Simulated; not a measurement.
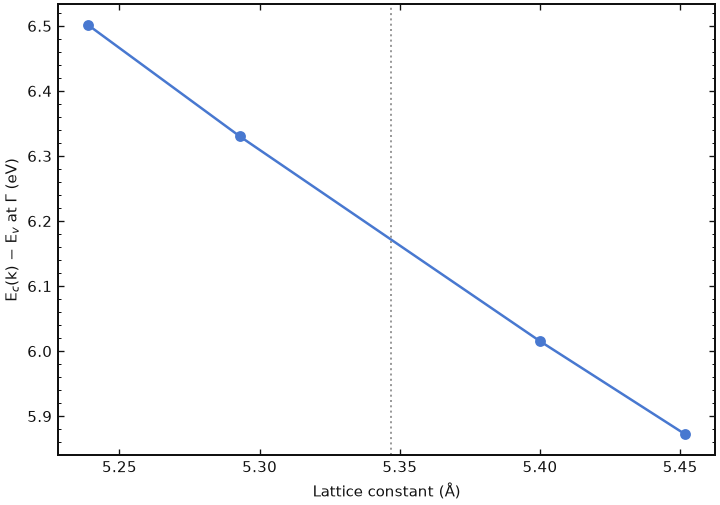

Lowest conduction level at Γ, counted from the valence-band top at Γ. One run is left out (dotted line).

System: rocksalt KF, space group Fm-3m, 2 atoms in the primitive cell. The cell is scaled uniformly. Level of theory: PBE, all-electron LAPW, no spin polarisation, no spin-orbit coupling, 8×8×8 k mesh.

| cell | Γ (eV) | pressure (GPa) |
| --- | --- | --- |
| a = 5.239 Å | 6.50 | 3.8 |
| a = 5.293 Å | 6.33 | 2.5 |
| a = 5.400 Å | 6.02 | 0.3 |
| a = 5.452 Å | 5.87 | −0.5 |

Fill in the row for a = 5.347 Å.

Answer. A fit through the other points against the logarithm of the volume gives 6.17 eV at Γ (a straight line). The run itself gives 6.17 eV, within 0.01 eV of the estimate.

What is the deformation potential dE/d ln V?

Answer. A straight line against ln V has a slope of −5.3 eV at Γ.

LDA, GGA and most meta-GGA functionals understate gaps.

Timing: 5 timed runs behind this (inputs of 2 atoms) took 4.2 to 9.7 s of wall time each (median 6.8 s), on one thread (processor not recorded). The program was a development build.
